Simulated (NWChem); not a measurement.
# NH (imidogen) at UBP86/cc-pVDZ

Aim: the vertical ionisation energy of NH (imidogen) at UBP86/cc-pVDZ, from 2 runs. 

The calculation is run with NWChem 7.3.0.

8 further runs of the same task are left out: 8 set aside as unsound or not needed.

**What is known from experiment.**

Q: What is the bond length?
A: The isotope-independent Born–Oppenheimer equilibrium distance is 103.606721 ± 0.000013 pm, derived from a Dunham analysis of rotational and ro-vibrational data for NH, ¹⁵NH, ND and ¹⁵ND [1].

Q: What are the rotational constants of ¹⁵ND?
A: Millimetre and submillimetre-wave spectroscopy of a discharge in ¹⁵N₂, D₂ and argon, in a cell cooled by liquid nitrogen, gives B₀ = 261083.4809 ± 0.0096 MHz and B₁ = 253597.797 ± 0.024 MHz, with 1σ statistical errors [1]. Zero-point motion places B₀ about 1.4 % below the equilibrium constant, as half the step from B₀ to B₁ shows.

Q: How large is the spin-spin splitting?
A: For ¹⁵ND in v = 0, the same spectra give the electron spin-spin parameter λ₀ = 27544.852 ± 0.022 MHz [1]; the zero-field splitting D is 2λ.

Q: What are the hyperfine constants?
A: In v = 0 of ¹⁵ND, the Fermi contact constants b_F are −26.519 ± 0.020 MHz for ¹⁵N and −10.062 ± 0.021 MHz for D, and the dipolar constants c are 95.154 ± 0.056 MHz and 14.236 ± 0.078 MHz [1]. The deuterium quadrupole coupling eQq is 0.271 ± 0.093 MHz [1], so its 1σ error is about a third of the value.

Q: Where does NH emit?
A: A peak at 336.0 nm in the optical emission of an Ar/H₂/N₂ hollow cathode discharge is attributed, with reference to earlier work, to the A ³Π–X ³Σ⁻ band [2]. It is the position of an emission band, not a vertical excitation energy.

Sources

[1] "The rotational spectrum of $^{15}$ND. Isotopic-independent Dunham-type analysis of the imidogen radical" (2018, arXiv:1811.02370)
[2] "Generation of Ammonia in a Pulsed Hollow Cathode Discharge Operated in an Ar/H2/N2 Gas Mixture Detected by Fourier Transform Infrared" (2024, doi:10.1021/acssuschemeng.4c08054)

The runs below aren't set against these values.

### Step 1. The molecule

The species is NH (2 atoms), meant as a triplet with charge 0. SMILES: `[NH]`. Geometry: the measured bond length.

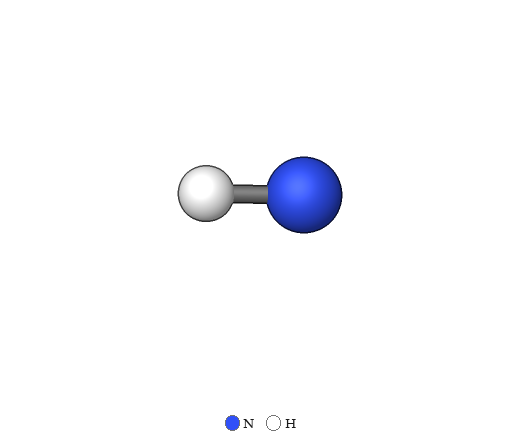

Viewed from a chosen angle; nitrogen blue, hydrogen white.

### Step 2. A single-point energy at UBP86/cc-pVDZ

mymol.nw reads:

```
start mymol
title "HN energy"
memory stack 880 mb heap 220 mb global 1100 mb
geometry units au noautosym nocenter noautoz
N      0.00000000     0.00000000     0.00000000
H      0.00000000     0.00000000     1.95815311
end
basis spherical bse
* library cc-pVDZ
end
dft
xc becke88 perdew86
mult 3
grid fine
convergence energy 1e-08
maxiter 100
mulliken
print low
end
task dft energy
```

Started as:

```console
$ nwchem mymol.nw > mymol.out
```

The log of the run:

```text
[...]
 d= 0,ls=0.0,diis     1    -55.1966103518 -5.88D+01  1.28D-02  5.57D-02     0.2
[...]
 d= 0,ls=0.0,diis     8    -55.2165250276 -5.75D-10  6.65D-08  3.71D-13     0.7
[...]
         Total DFT energy =      -55.216525027590
      One electron energy =      -81.680986445970
           Coulomb energy =       30.082612866551
    Exchange-Corr. energy =       -7.192948518049
 Nuclear repulsion energy =        3.574797069878
[...]
      Total Density - Mulliken Population Analysis
     ---------------------------------------------
    Atom       Charge   Shell Charges
 -----------   ------   -------------------------------------------------------
    1 N    7     7.12   2.01  0.86  0.99  2.02  1.23  0.01
    2 H    1     0.88   0.73  0.11  0.05
[...]
      <S2> =      2.0041 (Exact =     2.0000)
[...]
```

Wall time 1.3 s (1 thread of Intel Xeon Platinum 8375C at 2.90GHz (Ice Lake), shared host); peak memory 0.1 GiB.

### Step 3. The doublet cation

hn.nw reads:

```
start hn
title "HN BP86"
memory stack 880 mb heap 220 mb global 1100 mb
charge 1
geometry units angstrom noautosym nocenter noautoz
   N      0.000000     0.000000     0.000000
   H      0.000000     0.000000     1.036210
end
basis spherical bse
   * library cc-pVDZ
end
dft
   xc becke88 perdew86
   mult 2
   grid fine
   convergence energy 1e-08
   maxiter 100
   mulliken
   print low
end
task dft energy
```

Started as:

```console
$ nwchem hn.nw > hn.out
```

The log of the run:

```text
[...]
 d= 0,ls=0.0,diis     1    -54.6909382683 -5.83D+01  1.36D-02  7.02D-02     0.2
[...]
 d= 0,ls=0.0,diis     7    -54.7159365416 -2.18D-09  2.32D-06  2.08D-11     0.7
[...]
         Total DFT energy =      -54.715936541630
      One electron energy =      -77.612969586807
           Coulomb energy =       26.100220737943
    Exchange-Corr. energy =       -6.777985024386
 Nuclear repulsion energy =        3.574797331620
[...]
      Total Density - Mulliken Population Analysis
     ---------------------------------------------
    Atom       Charge   Shell Charges
 -----------   ------   -------------------------------------------------------
    1 N    7     6.30   2.01  1.02  0.87  1.73  0.66  0.01
    2 H    1     0.70   0.66 -0.00  0.05
[...]
      <S2> =      0.7517 (Exact =     0.7500)
[...]
```

Run time: 1.2 s. Hardware: 1 thread of Intel Xeon Platinum 8375C at 2.90GHz (Ice Lake), shared host; peak memory 0.1 GiB.

### Step 4. What came out

At UBP86/cc-pVDZ:

| quantity | value |
| --- | --- |
| triplet NH: total energy | -55.21653 Eh |
| triplet NH: ⟨S²⟩ | 2.004 |
| doublet cation: total energy | -54.71594 Eh |
| doublet cation: ⟨S²⟩ | 0.752 |
| vertical ionisation energy (to the doublet cation) | 13.622 eV |

Removing an electron at fixed nuclei costs 13.62 eV (314 kcal/mol).
